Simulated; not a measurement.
# Heat capacity of CsH from its phonons

CsH, cubic, space group Fm3̄m (No. 225), a = 6.252 Å. The phonons behind the curve were computed with PBEsol by density-functional perturbation theory on 3 × 3 × 3 wavevectors (a plane-wave cutoff of 420 eV and 9 × 9 × 9 k-points), at the computed lattice constants.

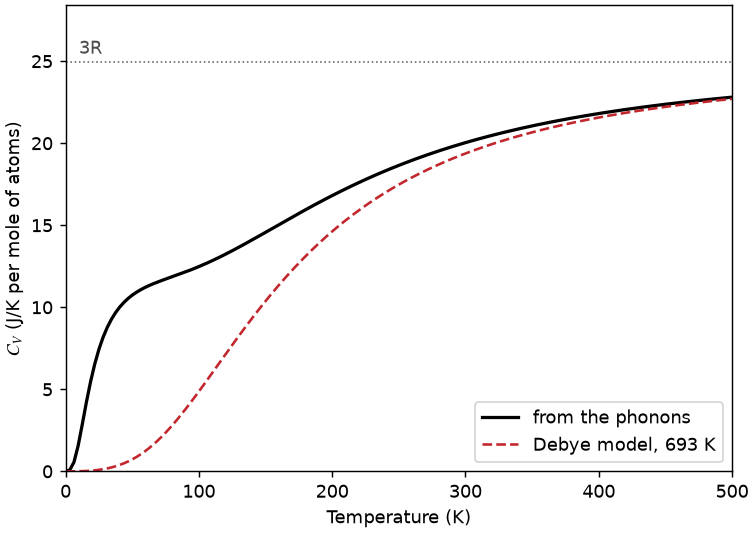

At 300 K the heat capacity is 20.1 J/K per mole of atoms, 80 % of the classical 3R = 24.9. Half of 3R is reached at 100 K and 90 % at 458 K. The highest phonon frequency is 706 cm⁻¹, which corresponds to 1016 K: far below that temperature the stiffest modes are hardly excited. The dashed line is a Debye model with 693 K, taken from the second moment of the spectrum. It departs most near 53 K, where it is 10.0 J/K lower than the sum over the computed modes. The calculation is harmonic and at constant volume, so a measured heat capacity at constant pressure lies somewhat higher at high temperature.

Cost of the run (DFPT phonons, PBEsol, CsH, 2 atoms, k-mesh 9×9×9, cutoff 420 eV, q-mesh 3×3×3): 29 s of wall time on 2 threads of AMD EPYC 9R45 (Zen 5), shared host.
